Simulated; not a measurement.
# Electron bands of HfO₂

A single layer of HfO₂ with a hexagonal cell, 1.9 Å from its lowest to its highest nuclei; a = 3.251 Å in the plane. These bands were computed with PBE (a plane-wave cutoff of 420 eV and 9 × 9 × 1 k-points). Zero is the top of the valence band.

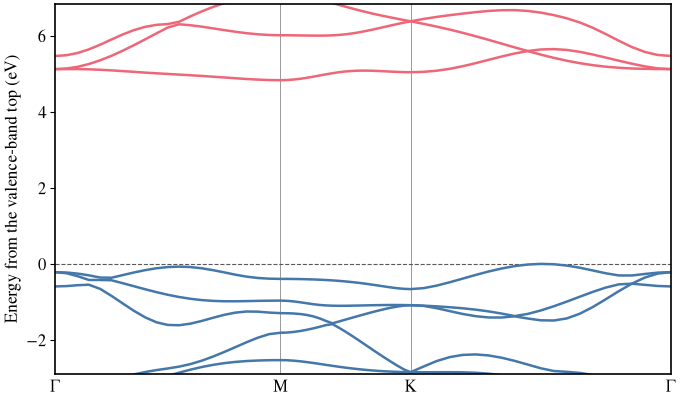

## Read from the plot

1. Where on the path is the highest filled state?
2. Where does the lowest empty state lie?
3. Is the gap on this path direct, and how large is it?

## Answers

1. Between Γ and K (about 50 % of the way from Γ).
2. At M.
3. Indirect, 4.83 eV; the smallest vertical gap is 5.05 eV.

Gaps from PBE tend to fall short of measured ones, often by a third or more. Spin–orbit coupling is left out.

The run (SCF and bands, PBE, HfO2, 3 atoms, k-mesh 9×9×1, cutoff 420 eV) took 1.7 s on 4 threads of Intel Xeon Platinum 8375C at 2.90GHz (Ice Lake), shared host.
